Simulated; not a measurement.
# ZrO2: response to strain, part 2 of 2

Aim: deform ZrO2 (equal xy, yz and zx engineering shear strains of -2 %) and compute stress, forces and field gradients with LAPW, PAW and all-electron datasets made for the crystal.

DFT PBEsol; a database cell (COD). «Crystal datasets» are all-electron PAW datasets made for this crystal. Earlier steps stand in the parts before.

### 5 Datasets made for this crystal

input.yaml

```yaml
crystal:
  lattice:
    - [3.5961, -0.035961, -0.035961]
    - [-0.035961, 3.5961, -0.035961]
    - [-0.05177, -0.05177, 5.177]
  atoms:
    - { symbol: Zr, position: [0.0, 0.0, 0.0] }
    - { symbol: Zr, position: [0.5, 0.5, 0.5] }
    - { symbol: O, position: [0.0, 0.5, 0.203] }
    - { symbol: O, position: [0.0, 0.5, 0.703] }
    - { symbol: O, position: [0.5, 0.0, 0.297] }
    - { symbol: O, position: [0.5, 0.0, 0.797] }
kpoints:
  mp_grid: { grid: [6, 6, 4] }
scf:
  occupations: { method: fermi_dirac, width: 0.01 }
hamiltonian:
  xc: pbesol
  pseudopotentials: { kind: all_electron, datasets: crystal }
output:
  forces: true
  stress: true
  eigenvalues: true
  efg: { contact_densities: true }
```

On the command line:

```
dft run input.yaml --threads 2 --pin off --max-ram 8192MiB --backend cpu --events-out ev --progress --plain --runs-dir out
```

Output:

```text
hamiltonian.pseudopotentials.datasets: crystal makes datasets for this crystal and solves the spheres of its atoms anew in each pass: cutoff 400.0 eV, the density's 1600.0 eV; for an error of 0.50 meV an atom under PBE, 3.0 meV for the cell; an energy difference from a run of another recipe may be off by several times the error for the cell, under r2SCAN by more, where some 0.1 meV an atom stays at smaller errors; O in spheres of 0.979 Å, 6 of its electrons in bands; Zr in spheres of 1.080 Å, 12 of its electrons in bands
Zr: output.efg is read without spin–orbit coupling, which moves field gradients at and beside such atoms by some per cent and up to a factor of two; PAW files take it under magnetization.noncollinear and magnetization.spin_orbit
Engine: dft
Pseudopotentials: kind: all_electron
Pseudopotential: Zr, paw, valence charge 12, recommended cutoff 400 eV (normal), Koelling and Harmon's equation, gaussian nucleus
Pseudopotential: O, paw, valence charge 6, recommended cutoff 400 eV (normal), Koelling and Harmon's equation, gaussian nucleus
Functional definition: PBEsol
  exchange = pbesol_x
  correlation = pbesol_c
Crystal: 6 atoms, lattice volume = 66.928 Å³
Basis set: ecut = 400 eV, 1215 PW (Γ), exchange–correlation on 48×48×72 points (8 copies of the dense FFT grid, shifted against one another)
Bands: 30, of which v1, the nominal top of the filled ones, is band 24 counted from 1 (23 counted from 0)
Symmetry: 4 space group operations
Space group: C2/c (ITA 15), of the structure as read, at distance tolerance 4.1e-5 Å
k-points: 47 of 144
Non-local potential: Zr, projectors of the file, l = 0: 2, l = 1: 2, l = 2: 1
Non-local potential: O, projectors of the file, l = 0: 1, l = 1: 2
PAW form: soft (Blöchl's): semilocal exchange-correlation on the pseudo side does not see the compensation charge
PAW one-centre angular grid: Zr, 590 points (default); XC on its mesh's 1811 points in the sphere
PAW one-centre angular grid: O, 110 points (default); XC on its mesh's 1937 points in the sphere
Initial density: superposition of atomic densities (neutral atoms: chi_scale 0, normalization atom)
Initial wavefunctions: pseudopotential atomic-orbital guess
Functional: x = pbesol(κ = 0.804, μ = 0.12345679012345678), c = pbesol(β = 0.046)
iter 1 solved again at ethr=5.80e-2 eV; its pass at ethr=1.00e-1 eV (dr2=2.78e1 eV) is discarded
SCF iter   1: F=—  HF=-203928.993760 eV  |F-HF|=—  |Δ(HF+E_count)|=         —  Δρ=1.99e-1  dr2=2.75e1  ethr=5.80e-2  ⟨swp⟩=2.0  Hψ=6862  notcnv=0
preconditioner: auto → Resta (q_TF=auto, 2.581 Å⁻¹)  ε∞=3.7  [insulator: Δε(μ)=7.190 eV  Ē_g=18.370 eV  σ=0.010 eV  W_gap=1.00  n_scr=20 (ndim 8)  ℏωp=30.1 eV  f_vac=0.000  D(μ)=0.00/eV (n_scr^D=0)  ε∞_Penn≈3.7]
iter 2 solved again at ethr=1.90e-3 eV; its pass at ethr=5.73e-2 eV (dr2=9.13e-1 eV) is discarded
SCF iter   2: F=—  HF=-203922.072180 eV  |F-HF|=—  |Δ(HF+E_count)|=    6.92e0  Δρ=5.88e-2  dr2=9.09e-1  ethr=1.90e-3  ⟨swp⟩=3.3  Hψ=6979  notcnv=0  defer=10
SCF iter   3: F=—  HF=-203921.804030 eV  |F-HF|=—  |Δ(HF+E_count)|=   2.68e-1  Δρ=2.83e-2  dr2=3.21e-1  ethr=1.89e-3  ⟨swp⟩=2.3  Hψ=2836  notcnv=0  defer=9
SCF iter   4: F=—  HF=-203921.746966 eV  |F-HF|=—  |Δ(HF+E_count)|=   5.71e-2  Δρ=4.50e-3  dr2=1.23e-2  ethr=6.69e-4  ⟨swp⟩=3.8  Hψ=3154  notcnv=0  defer=32
SCF iter   5: F=—  HF=-203921.752724 eV  |F-HF|=—  |Δ(HF+E_count)|=   5.76e-3  Δρ=1.59e-3  dr2=1.59e-3  ethr=2.57e-5  ⟨swp⟩=4.8  Hψ=4104  notcnv=0  defer=52
SCF iter   6: F=—  HF=-203921.752784 eV  |F-HF|=—  |Δ(HF+E_count)|=   6.01e-5  Δρ=3.97e-4  dr2=1.30e-4  ethr=3.30e-6  ⟨swp⟩=4.0  Hψ=3948  notcnv=0  defer=23
SCF iter   7: F=—  HF=-203921.752852 eV  |F-HF|=—  |Δ(HF+E_count)|=   6.73e-5  Δρ=7.87e-5  dr2=5.87e-6  ethr=2.70e-7  ⟨swp⟩=3.2  Hψ=3081  notcnv=0  defer=11
SCF iter   8: F=—  HF=-203921.752855 eV  |F-HF|=—  |Δ(HF+E_count)|=   3.07e-6  Δρ=3.58e-5  dr2=9.27e-7  ethr=1.22e-8  ⟨swp⟩=3.3  Hψ=3043  notcnv=0  defer=7
SCF iter   9: F=-203921.752855 eV  HF=-203921.752855 eV  |F-HF|=1.96e-8  |Δ(HF+E_count)|=   6.49e-8  Δρ=6.89e-6  dr2=3.02e-8  ethr=1.93e-9  ⟨swp⟩=4.0  Hψ=3231  notcnv=0  defer=3
SCF 1 converged in 9 iterations: F = -203921.752857 eV  dr2 = 3.02e-8
  Residual-converged pass: ⟨swp⟩=4.7  Hψ=4292  notcnv=0  max |occ|·‖R‖ = 6.7e-6 eV (tolerance 6.7e-6 eV)  dr2=3.37e-8  dr2_onsite=1.24e-8  max |Δocc| = 0.0e0
SCF converged after 9 iterations
Free energy (F): -203921.752857 eV
Harris-Foulkes:  -203921.752857 eV  (|F-HF|=1.96e-8)
Internal energy: -203921.752857 eV  (E = F + TS)
E sigma→0 (E₀):  -203921.752857 eV
Past the cutoff: the bands carry plane waves up to 1.75 times it, of which those up to 1.5 times it add -0.000120 eV an atom, each by itself; the spheres take 0.000130 eV an atom off the energy for waves past 1.75 times it
By the cutoff:   a pressure is off by up to 0.006 GPa (1.2 times the spheres' own share and the shells' term, over an atom's volume, and 0.004 GPa: a bound that held against runs at twice the plane waves)
Past the cutoffs: a stress includes 0.0018 GPa for waves and charges beyond them, in addition to the slope of what the spheres take
In the spheres:  the bands' charges fall short by 1.4e-6 e at most (sound up to 1e-3)
Fermi energy:    14.430786 eV
--- Per-component energies (eV) ---
  The terms above E_closure are by the made datasets' own strengths, without shells solved beside the bands.
--- Forces (eV/Å), atoms counted from 1 ---
  atom   1  Zr     0.19472872    -0.19472872     0.00000000
  atom   2  Zr    -0.19472872     0.19472872     0.00000000
  atom   3  O     -0.06680719     0.14893338    -0.06093038
  atom   4  O      0.14893338    -0.06680719    -0.06093038
  atom   5  O      0.06680719    -0.14893338     0.06093038
  atom   6  O     -0.14893338     0.06680719     0.06093038
  max |Σ_I F_I| component: 2.78e-17 eV/Å
--- Stress (GPa, compression-positive) ---
       -2.110851       3.458320       1.782781
        3.458320      -2.110851       1.782781
        1.782781       1.782781      -1.124856
  P = ⅓ Tr σ = -1.7822 GPa (-17.822 kbar)
--- PAW observables at the nuclei: V_zz in 10²¹ V/m², potentials from the cell's mean, atoms counted from 1 ---
  atom   1  Zr V_zz =    +5.480518   η = 0.2440   by run symmetry: allowed
            electrostatic potential = -5924.537083 V   contact ρ = 489782.283813 e/Å³
  atom   2  Zr V_zz =    +5.480518   η = 0.2440   by run symmetry: allowed
            electrostatic potential = -5924.537083 V   contact ρ = 489782.283813 e/Å³
  atom   3  O  V_zz =    +1.069804   η = 0.5375   by run symmetry: allowed
            electrostatic potential = -627.369487 V   contact ρ = 2143.725410 e/Å³
  atom   4  O  V_zz =    +1.069804   η = 0.5375   by run symmetry: allowed
            electrostatic potential = -627.369487 V   contact ρ = 2143.725410 e/Å³
  atom   5  O  V_zz =    +1.069804   η = 0.5375   by run symmetry: allowed
            electrostatic potential = -627.369487 V   contact ρ = 2143.725410 e/Å³
  atom   6  O  V_zz =    +1.069804   η = 0.5375   by run symmetry: allowed
            electrostatic potential = -627.369487 V   contact ρ = 2143.725410 e/Å³
--- Band table (eV; the first three rows and the last of 47) ---
  k-point 0: bands = ["-34.8288", "-34.7712", "-13.4604", "-12.9079", "-12.8844", "-12.7628", "-12.7405", "-12.7349", "-5.0862", "-3.8201", "-3.1114", "-2.8032", "7.3610", "7.7226", "7.8624", "7.8813", "9.8974", "10.0242", "11.0493", "11.2753", "11.8964", "12.2634", "12.3362", "12.4083", "16.3883", "16.8765", "17.5378"]
  k-point 1: bands = ["-34.8204", "-34.7797", "-13.3702", "-12.8838", "-12.8792", "-12.8628", "-12.7653", "-12.7570", "-4.8132", "-3.6870", "-3.4337", "-2.9643", "7.8772", "8.0276", "8.0706", "8.2987", "9.3083", "9.4407", "10.9610", "11.4641", "11.5481", "11.6993", "12.3303", "12.4390", "16.5529", "17.1032", "17.5153"]
  k-point 2: bands = ["-34.8001", "-34.8001", "-13.1375", "-13.1375", "-12.8260", "-12.8260", "-12.8091", "-12.8091", "-4.1438", "-4.1438", "-3.3427", "-3.3427", "8.4839", "8.4839", "8.6778", "8.6778", "9.2529", "9.2529", "9.7527", "9.7527", "11.9327", "11.9327", "12.4381", "12.4381", "16.9804", "16.9804", "17.5588"]
  k-point 46: bands = ["-34.7656", "-34.7656", "-13.2623", "-13.2623", "-13.2596", "-13.2596", "-12.9117", "-12.9117", "-3.3120", "-3.3120", "-3.2266", "-3.2266", "8.1335", "8.1335", "8.4574", "8.4574", "10.5641", "10.5641", "10.6280", "10.6280", "11.0692", "11.0692", "12.4245", "12.4245", "17.5849", "17.5849", "17.9894"]
```

Run time: 12 s. Hardware: 2 threads of Arm Neoverse V2, shared host; peak memory 0.7 GiB.

This run gives: pressure -1.78 GPa; gap on the k mesh 3.94 eV; largest force 0.275 eV/Å; Vzz Zr1 5.48 (η = 0.24), O3 1.07 (η = 0.54) (10²¹ V/m²).

### 6 Stress and forces compared

Stress (GPa, compression positive):

```csv
method,xx,yy,zz,yz,xz,xy
LAPW,-2.11,-2.11,-1.13,1.78,1.78,3.46
PAW,-2.08,-2.08,-1.11,1.79,1.79,3.46
crystal datasets,-2.11,-2.11,-1.12,1.78,1.78,3.46
```

Forces (eV/Å):

```csv
atom,LAPW x,LAPW y,LAPW z,PAW x,PAW y,PAW z,crystal datasets x,crystal datasets y,crystal datasets z
Zr1,0.195,-0.195,0.000,0.196,-0.196,0.000,0.195,-0.195,0.000
Zr2,-0.195,0.195,0.000,-0.196,0.196,0.000,-0.195,0.195,0.000
O3,-0.067,0.149,-0.061,-0.067,0.150,-0.057,-0.067,0.149,-0.061
O4,0.149,-0.067,-0.061,0.150,-0.067,-0.057,0.149,-0.067,-0.061
O5,0.067,-0.149,0.061,0.067,-0.150,0.057,0.067,-0.149,0.061
O6,-0.149,0.067,0.061,-0.150,0.067,0.057,-0.149,0.067,0.061
```

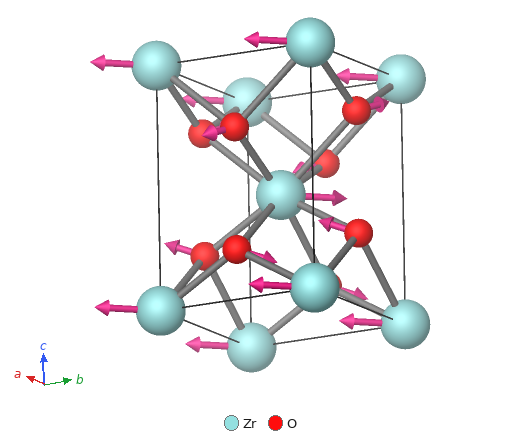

Forces of the LAPW run as arrows; the longest is 0.275 eV/Å.

```
          method  pressure (GPa)  gap on the k mesh (eV)  largest force (eV/Å)  Vzz Zr1 (10²¹ V/m²)  Vzz O3 (10²¹ V/m²)  SCF cycles, all passes
            LAPW           -1.79                    3.94                 0.275                    –                   –                      10
             PAW           -1.76                    3.94                 0.277                 5.43                1.07                       6
crystal datasets           -1.78                    3.94                 0.275                 5.48                1.07                       9
```

### 7 Results

This closing draws on all 2 parts.

| quantity | value |
| --- | --- |
| pressure | LAPW -1.79, PAW -1.76, crystal datasets -1.78 GPa |
| largest shear or deviatoric stress (LAPW) | 3.46 GPa |

What this shows: The largest part of the stress beyond the pressure is 3.46 GPa in size, in the xy component; the atoms are carried along and not relaxed. No run of the undeformed cell stands beside it, so the pressure holds what the given cell had before the change. PAW: stress within 0.04 GPa of LAPW, forces within 4 meV/Å. Crystal datasets: stress within 0.01 GPa of LAPW, forces within 1 meV/Å.
